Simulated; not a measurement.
# Li_V (0) in a 56-atom cell of LiMgVO4 (Cmcm)

Wanted: the geometry of Li_V at charge 0 in LiMgVO4 (Cmcm), and the states that it brings. We take a cell of 56 host atoms with 1 V taken out and 1 Li put in.

Main program and level: unnamed code; plane-wave PAW DFT, PBEsol; relaxation and single points of a defect supercell.

### Step 1. The starting structure

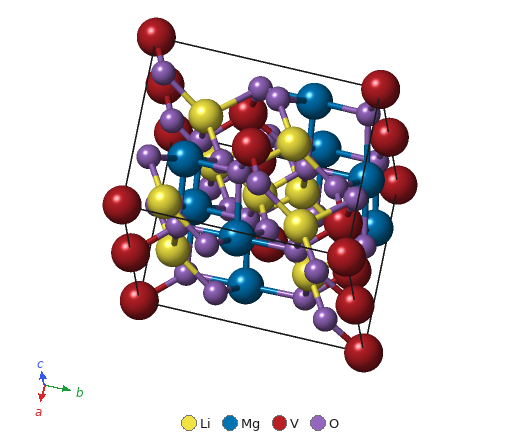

The starting structure, seen slightly off an axis (lithium yellow, magnesium blue, vanadium red, oxygen purple). Bonds to atoms that aren't drawn are left out. Some periodic images of atoms are drawn too.

The cell holds 56 atoms: 9 Li, 8 Mg, 7 V and 32 O. Its edges and angles: a = 10.594 Å, b = 8.385 Å, c = 10.248 Å, α = 68.5°, β = 47.4°, γ = 64.1°. It derives from LiMgVO4 (space group Cmcm). Nearest the centre at fractional (0.698, 0.552, 0.448): Li23 at 0.00 Å, O39 at 1.68 Å, O44 at 1.68 Å, O52 at 1.75 Å, O31 at 1.75 Å, Li7 at 2.64 Å, Li2 at 3.12 Å, Li3 at 3.12 Å.

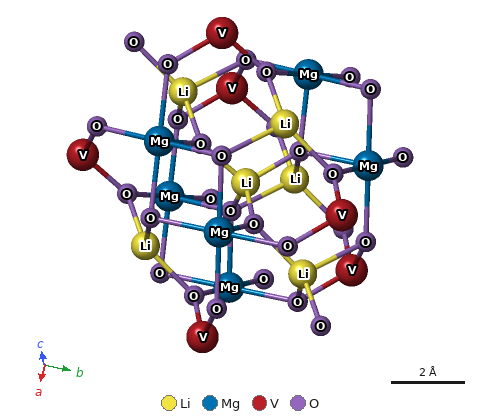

The atoms within 5 Å of the centre.

Screening for the image-charge correction: ε∞ = (3.63, 3.69, 3.60), ε0 = (12.15, 8.58, 7.38), from a response run on this crystal (DFPT, PBEsol) at that run's own cell.

The cell's shortest repeat is 8.4 Å.

The run is spin-polarised, with the moment locked to 2 μB.

### Step 2. Relaxation, PBEsol

Random displacements of about 0.05 Å break the site symmetry at the start, so that the relaxation can reach a distorted minimum if there is one. Forces are taken at one point at (¼, ¼, ¼). The moment is locked at 2 μB to get this spin state; other moments, where tried, are runs of their own.

q0_M2.relax/input.yaml reads:

```yaml
crystal:
  lattice:
    - [0.0, 8.5717248, 6.22503206]
    - [5.61714234, 0.0, 6.22503206]
    - [5.61714234, 8.5717248, 0.0]
  atoms:
    - { symbol: Li, position: [0.4561773, 0.2938227, 0.2061773] }
    - { symbol: Li, position: [0.4561773, 0.2938227, 0.7061773] }
    - { symbol: Li, position: [0.9561773, 0.7938227, 0.2061773] }
    - { symbol: Li, position: [0.9561773, 0.7938227, 0.7061773] }
    - { symbol: Li, position: [0.0438227, 0.2061773, 0.2938227] }
    - { symbol: Li, position: [0.0438227, 0.2061773, 0.7938227] }
    - { symbol: Li, position: [0.5438227, 0.7061773, 0.2938227] }
    - { symbol: Li, position: [0.5438227, 0.7061773, 0.7938227] }
    - { symbol: Mg, position: [0.0, 0.5, 0.0] }
    - { symbol: Mg, position: [0.0, 0.5, 0.5] }
    - { symbol: Mg, position: [0.5, 0.0, 0.0] }
    - { symbol: Mg, position: [0.5, 0.0, 0.5] }
    - { symbol: Mg, position: [0.25, 0.75, 0.25] }
    - { symbol: Mg, position: [0.25, 0.75, 0.75] }
    - { symbol: Mg, position: [0.75, 0.25, 0.25] }
    - { symbol: Mg, position: [0.75, 0.25, 0.75] }
    - { symbol: V, position: [0.30234376, 0.44765624, 0.05234376] }
    - { symbol: V, position: [0.30234376, 0.44765624, 0.55234376] }
    - { symbol: V, position: [0.80234376, 0.94765624, 0.05234376] }
    - { symbol: V, position: [0.80234376, 0.94765624, 0.55234376] }
    - { symbol: V, position: [0.19765624, 0.05234376, 0.44765624] }
    - { symbol: V, position: [0.19765624, 0.05234376, 0.94765624] }
    - { symbol: V, position: [0.69765624, 0.55234376, 0.44765624] }
    - { symbol: V, position: [0.69765624, 0.55234376, 0.94765624] }
    - { symbol: O, position: [0.35567399, 0.61446977, 0.38553023] }
    - { symbol: O, position: [0.35567399, 0.61446977, 0.88553023] }
    - { symbol: O, position: [0.85567399, 0.11446977, 0.38553023] }
    - { symbol: O, position: [0.85567399, 0.11446977, 0.88553023] }
    - { symbol: O, position: [0.25754378, 0.99245622, 0.26235582] }
    - { symbol: O, position: [0.25754378, 0.99245622, 0.76235582] }
    - { symbol: O, position: [0.75754378, 0.49245622, 0.26235582] }
    - { symbol: O, position: [0.75754378, 0.49245622, 0.76235582] }
    - { symbol: O, position: [0.24245622, 0.50754378, 0.23764418] }
    - { symbol: O, position: [0.24245622, 0.50754378, 0.73764418] }
    - { symbol: O, position: [0.74245622, 0.00754378, 0.23764418] }
    - { symbol: O, position: [0.74245622, 0.00754378, 0.73764418] }
    - { symbol: O, position: [0.36446977, 0.10567399, 0.39432601] }
    - { symbol: O, position: [0.36446977, 0.10567399, 0.89432601] }
    - { symbol: O, position: [0.86446977, 0.60567399, 0.39432601] }
    - { symbol: O, position: [0.86446977, 0.60567399, 0.89432601] }
    - { symbol: O, position: [0.14432601, 0.88553023, 0.11446977] }
    - { symbol: O, position: [0.14432601, 0.88553023, 0.61446977] }
    - { symbol: O, position: [0.64432601, 0.38553023, 0.11446977] }
    - { symbol: O, position: [0.64432601, 0.38553023, 0.61446977] }
    - { symbol: O, position: [0.48764418, 0.26235582, 0.49245622] }
    - { symbol: O, position: [0.48764418, 0.26235582, 0.99245622] }
    - { symbol: O, position: [0.98764418, 0.76235582, 0.49245622] }
    - { symbol: O, position: [0.98764418, 0.76235582, 0.99245622] }
    - { symbol: O, position: [0.01235582, 0.23764418, 0.00754378] }
    - { symbol: O, position: [0.01235582, 0.23764418, 0.50754378] }
    - { symbol: O, position: [0.51235582, 0.73764418, 0.00754378] }
    - { symbol: O, position: [0.51235582, 0.73764418, 0.50754378] }
    - { symbol: O, position: [0.13553023, 0.39432601, 0.10567399] }
    - { symbol: O, position: [0.13553023, 0.39432601, 0.60567399] }
    - { symbol: O, position: [0.63553023, 0.89432601, 0.10567399] }
    - { symbol: O, position: [0.63553023, 0.89432601, 0.60567399] }
  supercell: [1, 1, 1]
  defects: [{ substitution: { at: 22, symbol: Li } }]
basis:
  ecutwfc: 420
  xc_grid: 2
hamiltonian:
  xc: pbesol
kpoints:
  mp_grid: { grid: [1, 1, 1], shift: [0.25, 0.25, 0.25] }
magnetization:
  spin_polarized: true
  initial_magnetization: 2
  spin_locking: { lock_magnetization: hard }
scf:
  occupations: { method: fixed }
  max_iter: 60
output:
  forces: true
  charged_corrections: { epsilon: [3.63, 3.69, 3.6], static_epsilon: [12.15, 8.58, 7.38] }
relax:
  f_tol: 0.02
  max_steps: 80
  random_displacement: { amplitude: 0.05, seed: 8051 }
checkpoint:
  write: "../q0_M2.relax.run"
  compress: false
  write_wavefunctions: true
  write_every: 100000
```

Started as:

```console
> dft run input.yaml --threads 4 --pin off --max-ram 7536MiB --backend cpu --events-out ev --progress --plain --runs-dir out
```

Numbers of over 12 decimals in the logs are rounded to 6 here.

The program printed:

```text
[... repeated set-up lines and file paths are left out, and long positions are rounded to six places ...]
Engine: dft, aarch64-unknown-linux-gnu
Pseudopotentials: kind: paw
Pseudopotential: Li, paw, valence charge 3, recommended cutoff 420 eV (normal), Li.paw
Pseudopotential: Mg, paw, valence charge 10, recommended cutoff 420 eV (normal), Mg.paw
Pseudopotential: V, paw, valence charge 13, recommended cutoff 420 eV (normal), V.paw
Pseudopotential: O, paw, valence charge 6, recommended cutoff 420 eV (normal), O.paw
Functional definition: PBEsol
  exchange = pbesol_x
  correlation = pbesol_c
Crystal: 56 atoms, lattice volume = 599.453 Å³
Basis set: ecut = 420 eV, 11639 PW (Γ), exchange–correlation on 144×120×144 points (8 copies of the dense FFT grid, shifted against one another)
Bands: 252, of which v1, the nominal top of the filled ones, is band 195 counted from 1 (194 counted from 0)
Symmetry: 1 space group operations
k-points: 1
Non-local potential: Li, projectors of the file, l = 0: 3, l = 1: 2, l = 2: 1
Non-local potential: Mg, projectors of the file, l = 0: 3, l = 1: 2, l = 2: 1
Non-local potential: V, projectors of the file, l = 0: 3, l = 1: 2, l = 2: 3, l = 3: 1
Non-local potential: O, projectors of the file, l = 0: 2, l = 1: 2, l = 2: 1
PAW form: soft (Blöchl's): semilocal exchange-correlation on the pseudo side does not see the compensation charge
PAW frozen core: Mg, regenerated for the run's functional, and the local potential with it (the file was generated under x = pbe(κ = 0.804, μ = 0.219515), c = pbe(β = 0.066725))
PAW frozen core: V, regenerated for the run's functional, and the local potential with it (the file was generated under x = pbe(κ = 0.804, μ = 0.219515), c = pbe(β = 0.066725))
PAW frozen core: O, regenerated for the run's functional, and the local potential with it (the file was generated under x = pbe(κ = 0.804, μ = 0.219515), c = pbe(β = 0.066725))
PAW one-centre angular grid: Li, 110 points (default); XC on 64 Gauss nodes
PAW one-centre angular grid: Mg, 110 points (default); XC on 64 Gauss nodes
PAW one-centre angular grid: V, 590 points (default); XC on 64 Gauss nodes
PAW one-centre angular grid: O, 110 points (default); XC on 64 Gauss nodes
Initial density: superposition of atomic densities (chi_scale 0.1, normalization cell, long waves kept (reshape's long-wave potential 0.30 eV rms))
Starting moments: Σ|m| = 2 μB on 56 of 56 sites
Initial wavefunctions: pseudopotential atomic-orbital guess
Functional: x = pbesol(κ = 0.804, μ = 0.123457), c = pbesol(β = 0.046)
SCF iter   1: F=—  HF=-55325.084679 eV  |F-HF|=—  |Δ(HF+E_count)|=         —  Δρ=5.98e-2 (↑4.81e-2 ↓5.98e-2)  dr2=7.84e1  dr2_m=1.46e0  M=2.000 μB ∫|m|=2.089 μB  β_m=0.30  ethr=3.10e-3  ⟨swp⟩=4.0  Hψ=1286  notcnv=0  defer=98
preconditioner: auto → Resta (q_TF=auto, 2.540 Å⁻¹)  ε∞=5.5  [insulator: Δε(μ)=0.127 eV  Ē_g=11.382 eV  n_scr=174 (ndim 8)  ℏωp=24.1 eV  f_vac=0.000  ε∞_Penn≈5.5]
spin=Collinear: Resta preconditioning applied to the charge; magnetization (m = ρ↑ − ρ↓) channel mixes plain (no charge-response kernel on spin).
SCF iter   2: F=—  HF=-55320.381037 eV  |F-HF|=—  |Δ(HF+E_count)|=    4.70e0  Δρ=5.18e-2 (↑3.72e-2 ↓5.18e-2)  dr2=5.04e1  dr2_m=1.02e0  M=2.000 μB ∫|m|=2.103 μB  β_m=0.28  ethr=3.10e-3  ⟨swp⟩=2.5  Hψ=833  notcnv=0  defer=107
SCF iter   3: F=—  HF=-55317.028861 eV  |F-HF|=—  |Δ(HF+E_count)|=    3.35e0  Δρ=3.87e-2 (↑2.81e-2 ↓3.87e-2)  dr2=2.78e1  dr2_m=1.07e0  M=2.000 μB ∫|m|=2.123 μB  β_m=0.30  ethr=3.10e-3  ⟨swp⟩=2.5  Hψ=731  notcnv=0  defer=104
SCF iter   4: F=—  HF=-55316.745296 eV  |F-HF|=—  |Δ(HF+E_count)|=   2.84e-1  Δρ=4.04e-2 (↑2.61e-2 ↓4.04e-2)  dr2=3.22e1  dr2_m=8.20e-1  M=2.000 μB ∫|m|=2.114 μB  β_m=0.26  ethr=3.10e-3  ⟨swp⟩=2.0  Hψ=700  notcnv=0  defer=103
SCF iter   5: F=—  HF=-55315.679677 eV  |F-HF|=—  |Δ(HF+E_count)|=    1.07e0  Δρ=3.65e-2 (↑2.58e-2 ↓3.65e-2)  dr2=3.07e1  dr2_m=7.44e-1  M=2.000 μB ∫|m|=2.228 μB  β_m=0.22  ethr=3.10e-3  ⟨swp⟩=2.0  Hψ=603  notcnv=0  defer=108
SCF iter   6: F=—  HF=-55314.921195 eV  |F-HF|=—  |Δ(HF+E_count)|=   7.58e-1  Δρ=2.60e-2 (↑2.08e-2 ↓2.60e-2)  dr2=1.67e1  dr2_m=5.34e-1  M=2.000 μB ∫|m|=2.441 μB  β_m=0.18  ethr=3.10e-3  ⟨swp⟩=2.0  Hψ=533  notcnv=0  defer=102
SCF iter   7: F=—  HF=-55314.922924 eV  |F-HF|=—  |Δ(HF+E_count)|=   1.73e-3  Δρ=2.29e-2 (↑1.64e-2 ↓2.29e-2)  dr2=1.10e1  dr2_m=4.78e-1  M=2.000 μB ∫|m|=2.660 μB  β_m=0.22  ethr=3.10e-3  ⟨swp⟩=2.0  Hψ=406  notcnv=0  defer=102
SCF iter   8: F=—  HF=-55314.764238 eV  |F-HF|=—  |Δ(HF+E_count)|=   1.59e-1  Δρ=2.05e-2 (↑1.51e-2 ↓2.05e-2)  dr2=8.77e0  dr2_m=4.87e-1  M=2.000 μB ∫|m|=2.641 μB  β_m=0.23  ethr=2.83e-3  ⟨swp⟩=2.0  Hψ=470  notcnv=0  defer=102
SCF iter   9: F=—  HF=-55315.070048 eV  |F-HF|=—  |Δ(HF+E_count)|=   3.06e-1  Δρ=2.30e-2 (↑1.83e-2 ↓2.30e-2)  dr2=1.15e1  dr2_m=7.83e-1  M=2.000 μB ∫|m|=2.910 μB  β_m=0.28  ethr=2.25e-3  ⟨swp⟩=2.0  Hψ=465  notcnv=0  defer=103
SCF iter  10: F=—  HF=-55314.910931 eV  |F-HF|=—  |Δ(HF+E_count)|=   1.59e-1  Δρ=1.57e-2 (↑1.57e-2 ↓1.51e-2)  dr2=4.00e0  dr2_m=6.69e-1  M=2.000 μB ∫|m|=3.208 μB  β_m=0.11  ethr=2.25e-3  ⟨swp⟩=2.0  Hψ=469  notcnv=0  defer=102
SCF iter  11: F=—  HF=-55314.945329 eV  |F-HF|=—  |Δ(HF+E_count)|=   3.44e-2  Δρ=1.31e-2 (↑1.31e-2 ↓1.06e-2)  dr2=1.63e0  dr2_m=4.82e-1  M=2.000 μB ∫|m|=3.374 μB  β_m=0.25  ethr=1.03e-3  ⟨swp⟩=1.5  Hψ=462  notcnv=0  defer=103
SCF iter  12: F=—  HF=-55315.139605 eV  |F-HF|=—  |Δ(HF+E_count)|=   1.94e-1  Δρ=1.29e-2 (↑8.63e-3 ↓1.29e-2)  dr2=1.09e0  dr2_m=4.25e-1  M=2.000 μB ∫|m|=3.738 μB  β_m=0.54  ethr=4.17e-4  ⟨swp⟩=2.0  Hψ=601  notcnv=0  defer=108
SCF iter  13: F=—  HF=-55315.357241 eV  |F-HF|=—  |Δ(HF+E_count)|=   2.18e-1  Δρ=1.54e-2 (↑5.23e-3 ↓1.54e-2)  dr2=3.03e0  dr2_m=2.96e-1  M=2.000 μB ∫|m|=3.911 μB  β_m=0.65  ethr=2.79e-4  ⟨swp⟩=2.0  Hψ=696  notcnv=0  defer=109
SCF iter  14: F=—  HF=-55315.363947 eV  |F-HF|=—  |Δ(HF+E_count)|=   6.71e-3  Δρ=1.23e-2 (↑5.62e-3 ↓1.23e-2)  dr2=2.34e0  dr2_m=1.47e-1  M=2.000 μB ∫|m|=3.853 μB  β_m=0.53  ethr=2.79e-4  ⟨swp⟩=2.0  Hψ=661  notcnv=0  defer=106
SCF iter  15: F=—  HF=-55315.328224 eV  |F-HF|=—  |Δ(HF+E_count)|=   3.57e-2  Δρ=1.74e-2 (↑1.03e-2 ↓1.74e-2)  dr2=3.02e0  dr2_m=5.14e-1  M=2.000 μB ∫|m|=3.732 μB  β_m=0.39  ethr=2.79e-4  ⟨swp⟩=2.5  Hψ=693  notcnv=0  defer=109
SCF iter  16: F=—  HF=-55315.262513 eV  |F-HF|=—  |Δ(HF+E_count)|=   6.57e-2  Δρ=1.31e-2 (↑3.85e-3 ↓1.31e-2)  dr2=1.15e0  dr2_m=2.47e-1  M=2.000 μB ∫|m|=3.745 μB  β_m=0.69  ethr=2.79e-4  ⟨swp⟩=2.0  Hψ=663  notcnv=0  defer=103
[...]
relax step  10: F+E_penalty+E_count = -55317.17705108 eV  Δ(F+E_penalty+E_count) = -4.197e-2 eV  max|allowed force component| = 1.335e-1 eV/Å  Δτ_max = 0.1946 Å  (9 SCF iters, dr2 threshold 2.11e-5 eV, accepted)
relax step  11: F+E_penalty+E_count = -55317.19729702 eV  Δ(F+E_penalty+E_count) = -2.025e-2 eV  max|allowed force component| = 2.781e-1 eV/Å  Δτ_max = 0.1953 Å  (9 SCF iters, dr2 threshold 1.51e-5 eV, accepted)
relax step  12: F+E_penalty+E_count = -55317.21837919 eV  Δ(F+E_penalty+E_count) = -2.108e-2 eV  max|allowed force component| = 6.398e-2 eV/Å  Δτ_max = 0.0567 Å  (7 SCF iters, dr2 threshold 6.54e-5 eV, accepted)
relax step  13: F+E_penalty+E_count = -55317.14981526 eV  Δ(F+E_penalty+E_count) = +6.856e-2 eV  max|allowed force component| = 2.750e-1 eV/Å  Δτ_max = 0.2000 Å  (15 SCF iters, rejected (line search))
relax step  14: F+E_penalty+E_count = -55317.22254317 eV  Δ(F+E_penalty+E_count) = -4.164e-3 eV  max|allowed force component| = 5.999e-2 eV/Å  Δτ_max = 0.0393 Å  (15 SCF iters, accepted)
relax step  15: F+E_penalty+E_count = -55317.22289578 eV  Δ(F+E_penalty+E_count) = -3.526e-4 eV  max|allowed force component| = 4.324e-2 eV/Å  Δτ_max = 0.0139 Å  (10 SCF iters, accepted)
relax step  16: F+E_penalty+E_count = -55317.22246515 eV  Δ(F+E_penalty+E_count) = +4.306e-4 eV  max|allowed force component| = 5.885e-2 eV/Å  Δτ_max = 0.0134 Å  (8 SCF iters, dr2 threshold 9.72e-7 eV, rejected (line search))
SCF iter   1: F=—  HF=-55317.222357 eV  |F-HF|=—  |Δ(HF+E_count)|=         —  Δρ=7.71e-4 (↑3.60e-4 ↓7.71e-4)  dr2=4.18e-3  dr2_m=8.91e-4  M=2.000 μB ∫|m|=4.140 μB  β_m=0.30  ethr=1.18e-5  ⟨swp⟩=4.0  Hψ=786  notcnv=0  defer=110
SCF iter   2: F=—  HF=-55317.222273 eV  |F-HF|=—  |Δ(HF+E_count)|=   8.43e-5  Δρ=4.24e-4 (↑2.46e-4 ↓4.24e-4)  dr2=6.46e-4  dr2_m=3.23e-4  M=2.000 μB ∫|m|=4.140 μB  β_m=0.34  ethr=1.07e-6  ⟨swp⟩=2.0  Hψ=713  notcnv=0  defer=103
SCF iter   3: F=—  HF=-55317.222376 eV  |F-HF|=—  |Δ(HF+E_count)|=   1.03e-4  Δρ=2.84e-4 (↑1.70e-4 ↓2.84e-4)  dr2=3.16e-4  dr2_m=1.60e-4  M=2.000 μB ∫|m|=4.140 μB  β_m=0.55  ethr=1.66e-7  ⟨swp⟩=2.0  Hψ=589  notcnv=0  defer=102
SCF iter   4: F=—  HF=-55317.222540 eV  |F-HF|=—  |Δ(HF+E_count)|=   1.64e-4  Δρ=1.55e-4 (↑7.49e-5 ↓1.55e-4)  dr2=2.84e-4  dr2_m=2.66e-5  M=2.000 μB ∫|m|=4.140 μB  β_m=0.45  ethr=8.10e-8  ⟨swp⟩=2.0  Hψ=749  notcnv=0  defer=103
SCF iter   5: F=—  HF=-55317.222519 eV  |F-HF|=—  |Δ(HF+E_count)|=   2.15e-5  Δρ=3.81e-5 (↑2.78e-5 ↓3.81e-5)  dr2=1.03e-5  dr2_m=2.62e-6  M=2.000 μB ∫|m|=4.140 μB  β_m=0.59  ethr=7.29e-8  ⟨swp⟩=2.0  Hψ=543  notcnv=0  defer=102
SCF iter   6: F=—  HF=-55317.223276 eV  |F-HF|=—  |Δ(HF+E_count)|=   7.57e-4  Δρ=2.34e-5 (↑1.81e-5 ↓2.34e-5)  dr2=6.15e-6  dr2_m=9.14e-7  M=2.000 μB ∫|m|=4.140 μB  β_m=0.62  ethr=2.63e-9  ⟨swp⟩=2.0  Hψ=651  notcnv=0  defer=102
SCF iter   7: F=—  HF=-55317.223276 eV  |F-HF|=—  |Δ(HF+E_count)|=   7.79e-8  Δρ=1.02e-5 (↑8.91e-6 ↓1.02e-5)  dr2=1.96e-6  dr2_m=9.96e-8  M=2.000 μB ∫|m|=4.140 μB  β_m=0.57  ethr=1.58e-9  ⟨swp⟩=2.0  Hψ=696  notcnv=0  defer=102
SCF iter   8: F=—  HF=-55317.223276 eV  |F-HF|=—  |Δ(HF+E_count)|=   1.20e-7  Δρ=5.28e-6 (↑4.45e-6 ↓5.28e-6)  dr2=4.79e-7  dr2_m=3.16e-8  M=2.000 μB ∫|m|=4.140 μB  β_m=0.59  ethr=5.03e-10  ⟨swp⟩=2.0  Hψ=696  notcnv=0  defer=102
SCF iter   9: F=-55317.223276 eV  HF=-55317.223276 eV  |F-HF|=2.62e-8  |Δ(HF+E_count)|=   6.34e-9  Δρ=2.13e-6 (↑1.75e-6 ↓2.13e-6)  dr2=6.52e-8  dr2_m=4.17e-9  M=2.000 μB ∫|m|=4.140 μB  ethr=2.56e-11  ⟨swp⟩=2.0  Hψ=1299  notcnv=0
SCF 17 converged in 9 iterations: F = -55317.223276 eV  dr2 = 6.52e-8
relax step  17: F+E_penalty+E_count = -55317.22327576 eV  Δ(F+E_penalty+E_count) = -3.800e-4 eV  max|allowed force component| = 7.398e-3 eV/Å  Δτ_max = 0.0061 Å  (9 SCF iters, accepted)
NSCF: frozen V_eff on 1 k-points
the band table was solved once a step of the walk had ended and its energy, with any forces and stress, was formed, with the checks that follow a solve (2069 applications of the Hamiltonian). They found nothing against the state; [...]
SCF converged after 9 iterations
Stability checked in part: among states of this total moment the steps that led to this state did not find it unstable. No probe was made; neither looks for a lower state of another moment (fixed_total_moment; see scf.lower_state_search)
Magnetization: 2.0000 μB (196.0000 up, 194.0000 down)
Absolute magnetization: 4.1506 μB (∫|ρ↑−ρ↓|, with the PAW one-centre terms)
Spin contamination: 1.0061 ħ² per cell (⟨S²⟩ above its minimum at these occupations)
Per-site moments (μB) at R_I (Å): [(0.000239737, 0.781411), (-0.000163378, 0.782728), (-0.000678701, 0.806437), [... 53 left out ...]
Free energy (F): -55317.223276 eV
Harris-Foulkes:  -55317.223276 eV  (|F-HF|=2.62e-8)
Internal energy: -55317.223276 eV  (E = F + TS)
E sigma→0 (E₀):  -55317.223276 eV
Fermi energy:    4.972995 (↑ 4.744052, ↓ 4.972995) eV
--- Per-component energies (eV) ---
  E_band       = -5744.474684
  E_kinetic    = 8765.121535
  E_local      = -35538.372002  (includes V_loc(G=0)·N_el)
  E_nonlocal   = 1673.083566
  E_hartree    = 13368.007725
  E_xc         = -3567.627724
  E_vxc        = -4573.035889  (∫ρ·V_xc dr)
  E_paw        = -14883.985353  (= ΣΔE_a)
  E_vpaw       = -2807.368970  (= ΣTr[D̂ρ^β])
  E_aug_tail   = 0.080439  (compensation charges beyond the density's cutoff)
  E_ewald      = -25136.179325
  E_core_change = 2.647865  (= ΣΔE_core)
  E_smearing   = -0.000000  (= −TS)
  E_closure    = -0.000000  (closes the sum)
  Σ components = -55317.223276   (vs F -55317.223276, Δ=0.00e0)
--- Forces (eV/Å), atoms counted from 1 ---
  atom   1  Li     0.00008756     0.00074269    -0.00039728
  atom   2  Li    -0.00010209    -0.00076753    -0.00053615
  atom   3  Li     0.00030003    -0.00060123     0.00091044
  [... 1 atom left out ...]
  atom   5  Li    -0.00027841     0.00046081    -0.00016455
  [... 1 atom left out ...]
  atom   7  Li     0.00090320     0.00361388    -0.00054568
  atom   8  Li    -0.00063883     0.00029348     0.00042746
  [... 14 atoms left out ...]
  atom  23  Li     0.00100374    -0.00121032    -0.00261216
  [... 7 atoms left out ...]
  atom  31  O      0.00077053    -0.00024871     0.00001991
  [... 7 atoms left out ...]
  atom  39  O      0.00025315     0.00004386     0.00015831
  [... 4 atoms left out ...]
  atom  44  O      0.00216451    -0.00047886     0.00204038
  [... 7 atoms left out ...]
  atom  52  O     -0.00260745     0.00069262    -0.00163852
  [... 4 atoms left out ...]
  max |Σ_I F_I| component: 3.05e-5 eV/Å
--- Band table (eV) ---
  k-point 0 ↑: bands = ["-67.2989", "-67.0582", "-67.0180", "-66.9816", [... 244 left out ...] "15.4393", "15.5459", "15.7025", "15.7660"]
  k-point 0 ↓: bands = ["-67.2981", "-67.0582", "-67.0180", "-66.9834", [... 244 left out ...] "15.4565", "15.5619", "15.7158", "15.8023"]
--- Relaxed structure (17 steps of the walk, 14 accepted, 0 SCFs on fresh bases) ---
  F+E_penalty+E_count = -55317.22327576 eV   max|allowed force component| = 7.398e-3 eV/Å
  atoms:
    - { symbol: Li, position: [0.462426, 0.295732, 0.204200] }
    - { symbol: Li, position: [0.453835, 0.291327, 0.707955] }
    - { symbol: Li, position: [0.949081, 0.785848, 0.214590] }
    [... 1 atom left out ...]
    - { symbol: Li, position: [-0.051537, 0.304899, 0.350222] }
    [... 1 atom left out ...]
    - { symbol: Li, position: [0.555474, 0.701717, 0.291080] }
    - { symbol: Li, position: [0.551837, 0.701703, 0.787707] }
    [... 14 atoms left out ...]
    - { symbol: Li, position: [0.657822, 0.558913, 0.463927] }
    [... 7 atoms left out ...]
    - { symbol: O, position: [0.764160, 0.494159, 0.247292] }
    [... 7 atoms left out ...]
    - { symbol: O, position: [0.894085, 0.561944, 0.361501] }
    [... 4 atoms left out ...]
    - { symbol: O, position: [0.639046, 0.369531, 0.634104] }
    [... 7 atoms left out ...]
    - { symbol: O, position: [0.476314, 0.772870, 0.506571] }
    [... 4 atoms left out ...]
```

The job ended after 4.9 min (4 threads of Arm Neoverse V2, shared host; peak memory 2 GiB; 19 min of CPU time).

(Part 1 of 2 ends here.)

[Logs are printed without paths, hosts, clocks, repeated set-up lines and the standing remarks that a program may print on its own settings, such as how far it seeks lower states.]

[Hosts, paths, dates, database ids (printed as entryN), source tags and the programs' standing remarks are cut or masked in the printed files.]

[A defect's name tells the site on which it was built; relaxed atoms can leave that site.]

[For some hosts the program warned that the k-mesh of the response run may be too coarse for force constants and the static dielectric constant; such warnings are not shown here.]
